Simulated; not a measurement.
# Ba2PF (model structure): what the settings do to the optical spectrum, part 2 of 2

Aim: to see which settings the spectrum of Ba2PF (model structure) depends on, and what each costs. The cell was made here by substitution or stacking, whether or not such a phase is known. It was built so: All Cl replaced by F and N replaced by P in the R-3m structure of Ba2NCl.

DFT, PBE, plane-wave PAW, default files, scalar-relativistic, independent-particle optical response without local fields.

So far, electronic dielectric constant ε∞, mean over x, y and z (by symmetry where fewer were run): step 3 (spectrum) 7.06.

### Step 7. One more variant

In this try the input is made faulty on purpose, to show what that does.

This step: DFT, PBE, plane-wave PAW, default files, scalar-relativistic, independent-particle optical response without local fields.

File input.yaml:

```yaml
crystal:
  lattice:
    - [2.2556008724, 1.3022717709, 6.7995755881]
    - [-2.2556008724, 1.3022717709, 6.7995755881]
    - [0.0, -2.6045435417, 6.7995755881]
  atoms:
    - { symbol: Ba, position: [0.7481342326, 0.7481342326, 0.7481342326] }
    - { symbol: Ba, position: [0.2518657674, 0.2518657674, 0.2518657674] }
    - { symbol: P, position: [0.5, 0.5, 0.5] }
    - { symbol: F, position: [0.0, 0.0, 0.0] }
kpoints:
  mp_grid: { grid: [6, 6, 6] }
scf:
  occupations: { method: fixed }
  max_iter: 60
hamiltonian:
  xc: pbe
  pseudopotentials: { kind: paw }
output:
  optics:
    e_range: [0, 25]
    de: 0.05
    sigma: 0.1
    nscf_kmesh: { grid: [1, 1, 1] }
    bands: auto
    kdotp_interpolation: "off"
```

On the command line:

```
$ dft run input.yaml --threads 2 --pin off --max-ram 5120MiB --backend cpu --events-out ev --progress --plain --runs-dir out
```

Numbers of over 12 decimals in the logs are rounded to 6 here.

The program printed:

```text
[...]
Crystal: 4 atoms, lattice volume = 119.839 Å³
Basis set: ecut = 420 eV, 2345 PW (Γ), FFT grids on a1−a3, a2−a3, a3
Bands: 20, of which v1, the nominal top of the filled ones, is band 16 counted from 1 (15 counted from 0)
Symmetry: 12 space group operations
[...]
k-points: 32 of 216
[...]
SCF iter   1: F=—  HF=-13468.428862 eV  |F-HF|=—  |Δ(HF+E_count)|=         —  Δρ=1.15e-3  dr2=1.62e-3  ethr=1.77e-3  ⟨swp⟩=5.4  Hψ=3025  notcnv=0  defer=55
[...]
SCF iter  11: F=-13468.427680 eV  HF=-13468.427680 eV  |F-HF|=3.64e-12  |Δ(HF+E_count)|=  1.64e-11  Δρ=2.97e-8  dr2=1.91e-12  ethr=1.00e-12  ⟨swp⟩=9.0  Hψ=3612  notcnv=0
SCF 1 converged in 11 iterations: F = -13468.427680 eV  dr2 = 1.91e-12
[...]
NSCF: frozen V_eff on 1 k-points
[...]
WARN: output.optics: on 1 of the rows wanted, those up to 24.945 eV, the energy-loss function is not bounded in the bands left out, and is left empty along some axis. In full: what the bands over the 82 summed would add to eps1, eps2 and the energy-loss function is held between a lower and an upper bound (14 Lanczos steps). eps1, eps2 and their loss function (loss_summed_bands) are given on every row as the summed ba [...]
SCF converged after 11 iterations
Free energy (F): -13468.427680 eV
[...]
Internal energy: -13468.427680 eV  (E = F + TS)
E sigma→0 (E₀):  -13468.427680 eV
Fermi energy:    6.861037 eV
[...]
--- Band table (eV; the first three rows and the last of 32) ---
  k-point 0: bands = [... 12 lower, 2.3066, 5.8824, 6.8291, 6.8291, 8.7549, 9.6893, 9.6893, 10.3645]
  k-point 1: bands = [... 12 lower, 2.3688, 6.0231, 6.4273, 6.8280, 9.2317, 9.4585, 10.1194, 10.5600]
  k-point 2: bands = [... 12 lower, 2.4466, 6.1135, 6.4094, 6.8372, 9.0620, 9.4923, 10.2891, 11.0117]
  k-point 31: bands = [... 12 lower, 2.4000, 5.5806, 6.7708, 6.7708, 9.1757, 9.8131, 10.4324, 10.4324]
```

It took 3.7 s on 2 threads of AMD EPYC 9R45, shared host; peak memory 0.45 GiB; 6.9 s of CPU time.

The run finished. A setting was moved off its sound value on purpose, so it serves as a test and not as the result.

The fault put into the input: one k-point with the interpolation off (output.optics.kdotp_interpolation = "off" and output.optics.nscf_kmesh.grid = [1, 1, 1]).

The base run's input doesn't have this fault.

ε∞ goes from 7.06 to 17.0 and the least direct gap goes from 1.18 to 1.93 eV, in 8.5 % of the base run's time.

The runs together, line E ∥ x or y. Table of Im ε, E ∥ x or y by photon energy; read off at these points:

```tsv
photon energy (eV)	sound run	this run
0.0	0	0
1.0	0.00561	0
2.0	3.65	130
2.4	5.14	0
2.8	4.27	43.1
3.0	3.66	8.77
3.6	5.59	10.2
4.0	4.94	0.0834
5.0	5.73	3.5e-4
6.0	5.69	0
7.0	3.44	1.11
8.0	1.77	0.0157
9.0	1.41	6.21
10.0	0.980	0.342
11.0	0.643	0.0307
12.0	1.09	0.00553
13.0	0.575	0.590
14.0	1.31	4.36
15.0	1.34	12.5
16.0	1.66	0.0253
16.6	2.75	4.86
17.0	2.38	0.311
18.0	2.18	0.0821
19.0	1.58	-
20.0	1.05	-
21.0	0.887	-
22.0	0.328	-
23.0	0.255	-
24.0	0.304	-
25.0	0.213	-
```

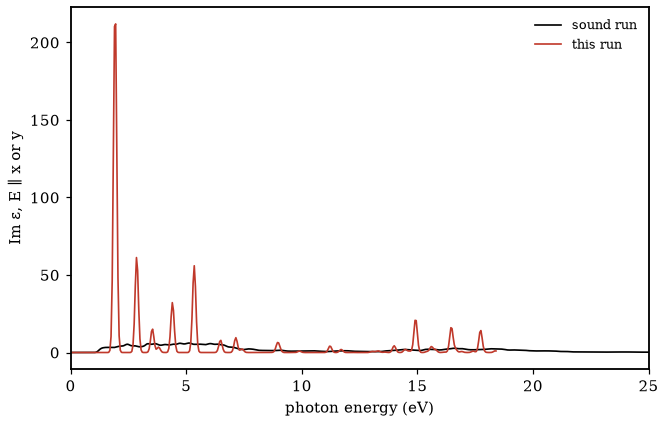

Im ε, E ∥ x or y, plotted against photon energy.

### Step 8. Line shape, Fermi-Dirac derivative

The broadening is typed; it stands in for lifetimes and for the finite mesh, and it sets peak heights.

input.yaml: that of step 7 with these lines changed.

```diff
@@ -14,3 +14,2 @@
   occupations: { method: fixed }
-  max_iter: 60
 hamiltonian:
@@ -23,4 +22,4 @@
     sigma: 0.1
-    nscf_kmesh: { grid: [1, 1, 1] }
+    scheme: fermi_dirac
+    nscf_kmesh: { grid: [8, 8, 8] }
     bands: auto
-    kdotp_interpolation: "off"
```

The program printed:

```text
[...]
Crystal: 4 atoms, lattice volume = 119.839 Å³
Basis set: ecut = 420 eV, 2345 PW (Γ), FFT grids on a1−a3, a2−a3, a3
Bands: 20, of which v1, the nominal top of the filled ones, is band 16 counted from 1 (15 counted from 0)
[...]
k-points: 32 of 216
[...]
SCF 1 converged in 11 iterations: F = -13468.427680 eV  dr2 = 1.91e-12
[...]
SCF converged after 11 iterations
Free energy (F): -13468.427680 eV
[...]
Fermi energy:    6.861037 eV
[...]
(head of the table of spectra)
# eps_inf(xx yy zz) = 7.026460 7.026460 7.192242
# eps_inf_bands = all
# eps_inf_summed_bands(xx yy zz) = 7.005684 7.005684 7.171449
# eps_inf_completed(xx yy zz) = 7.026460 7.026460 7.192242
# k_sum = mesh_cells
# eps2_relative_error = 0.0016
# eps_inf_relative_error = 0.0037
# f_sum_n_eff(xx yy zz) = 26.900893 26.900893 26.930457 of n_electrons = 32.000000
# f_sum_n_eff_momentum_only(xx yy zz) = 24.823586 24.823586 24.776876
# n_bands = 81
# n_bands_set_by = photon_energy
# valid_up_to_ev = 26.493734
# evaluated_top_ev = 58.900000
# all_electron_strengths = true
# band_completion = completed
# lanczos_steps = 10
# wanted_up_to_ev = 25.500000
# change_inside_cells = 0.0004 (estimated)
```

Wall time 45 s (2 threads); peak memory 2 GiB.

Numbers from this step:

```
electronic dielectric constant ε∞, mean over x, y and z (by symmetry where fewer were run)                                                          : 7.082
absorption onset, first axis (α over 10⁴ cm⁻¹, or the direct gap if that lies higher)                                                               : 1.183 eV
main peak of Im epsilon, first axis                                                                                                                 : 5.082 eV
photocurrent from vertical transitions in a film 500 nm thick on a perfect mirror (two passes), AM1.5G, no front reflection, all carriers collected : 40.60 mA/cm²
least direct gap on the mesh                                                                                                                        : 1.183 eV
bands summed                                                                                                                                        : 81
spectra valid up to                                                                                                                                 : 26.49 eV
program's estimate of the k-sum error in Im epsilon                                                                                                 : 0.16 %
electrons in the f-sum                                                                                                                              : 26.90
```

The Im ε, E ∥ x or y has structure finer than the step of the table below, so its rows give means over 1 eV, whole bins alone (the curve runs from 0 to 25 eV). Peaks (eV: height): base run 2.5: 5.34, 3.6: 5.70, 5.1: 6.09, 16.6: 2.75; line shape, Fermi-Dirac derivative 2.5: 4.77, 5.1: 5.79, 16.6: 2.58.

The runs together, line E ∥ x or y. The Im ε, E ∥ x or y by photon energy; means over each step:

```tsv
photon energy (eV)	base run	line shape, Fermi-Dirac derivative
1	0.838	0.869
2	3.87	3.82
3	4.52	4.55
4	5.15	5.16
5	5.63	5.61
6	5.34	5.31
7	3.35	3.38
8	1.76	1.75
9	1.21	1.21
10	0.973	0.975
11	0.808	0.820
12	0.948	0.936
13	0.616	0.639
14	1.38	1.36
15	1.66	1.67
16	2.01	2.03
17	2.24	2.22
18	2.13	2.12
19	1.78	1.78
20	1.16	1.17
21	0.843	0.836
22	0.363	0.371
23	0.281	0.283
24	0.319	0.316
```

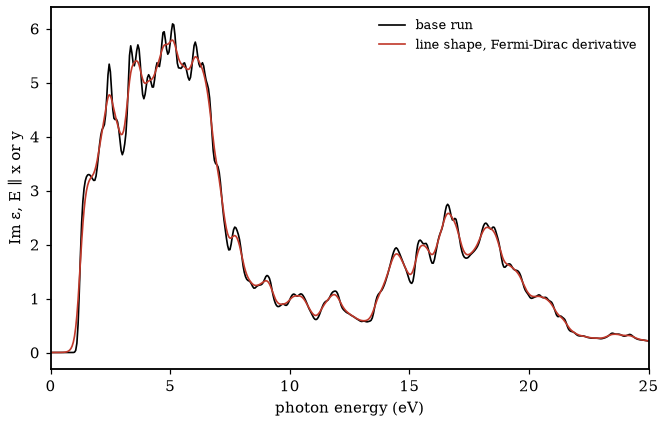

Im ε, E ∥ x or y, plotted against photon energy.

ε∞ goes from 7.06 to 7.08, the least direct gap stays at 1.18 eV, the onset stays at 1.18 eV and the main peak goes from 5.12 to 5.08 eV, at about the same cost.

### Step 9. Cost and result

Missteps, static runs and runs along another axis are left out of this table.

Times are for 2 threads of AMD EPYC 9R45, shared host. The series side by side:

```tsv
no.	run	electronic dielectric constant ε∞, mean over x, y and z (by symmetry where fewer were run)	least direct gap on the mesh (eV)	time	memory (GiB)
1	spectrum	7.061	1.183	44 s	2.0
2	volume, -10 %	7.359	1.060	37 s	1.9
3	sum at the mesh points, 8×8×8 (k not converged)	7.082	1.183	13 s	0.81
4	functional revpbe	6.745	1.266	43 s	2.0
5	line shape, Fermi-Dirac derivative	7.082	1.183	45 s	2.0
```

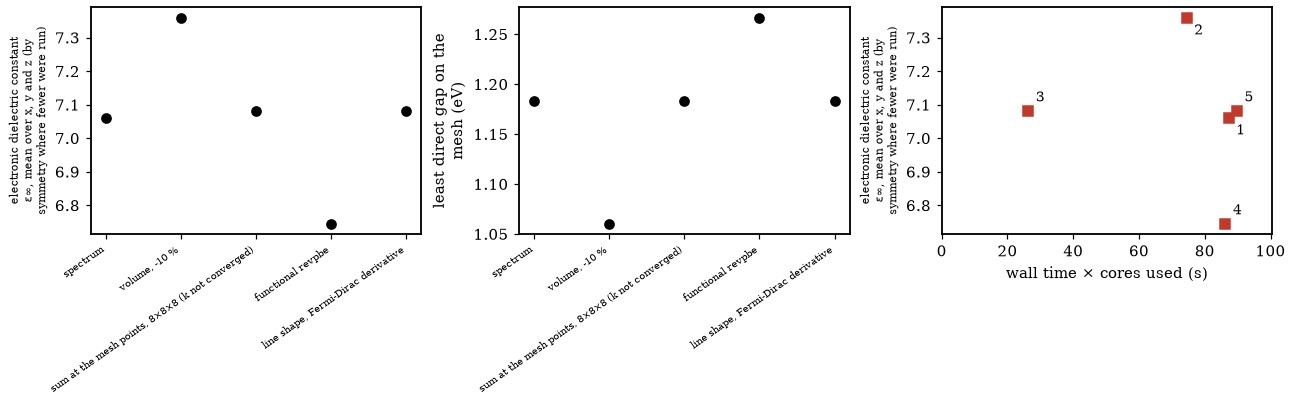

The series as plots; the last panel sets the first result against cost, with the runs numbered as in the table.

### Step 10. What came out

| Property | Result |
| --- | --- |
| electronic dielectric constant ε∞, mean over x, y and z (by symmetry where fewer were run) (independent particles) | 7.06 |
| absorption onset, first axis (α over 10⁴ cm⁻¹, or the direct gap if that lies higher) | 1.18 eV |
| main peak of Im epsilon, first axis | 5.12 eV |
| photocurrent from vertical transitions in a film 500 nm thick on a perfect mirror (two passes), AM1.5G, no front reflection, all carriers collected | 40.5 mA/cm² |

In words: ε∞, missteps apart, moves most in “functional revpbe” (-4 %) and “volume, -10 %” (+4 %). It changes by under 1 % in “line shape, Fermi-Dirac derivative” and “sum at the mesh points, 8×8×8”. Absorption passes 10⁴ cm⁻¹ from the direct gap on, 1.18 eV, in the infrared, so it absorbs across the visible. Across the runs of step 9 the electronic dielectric constant ε∞, mean over x, y and z (by symmetry where fewer were run) runs from 6.75 (functional revpbe) to 7.36 (volume, -10 %), while the wall time spans a factor of 3.4. Excitons and phonon-assisted transitions are missing, and so are local fields; PBE gaps are as a rule too small, which pulls the onset down and ε∞ up. In the base run ε includes the program's bounded estimate of what the bands above those summed add. Spin-orbit coupling is left out although heavy atoms are present. The cell grew by 10 % in the relaxation, which can come from the guessed start or, where layers or molecules are weakly bound, from the missing dispersion term; a larger cell lowers ε.

[Logs are printed without paths, hosts, clocks, repeated set-up lines and the standing remarks that a program may print on its own settings, such as how far it seeks lower states.]

[Hosts, paths, dates, database ids (printed as entryN), source tags and the programs' standing remarks are cut or masked in the printed files.]
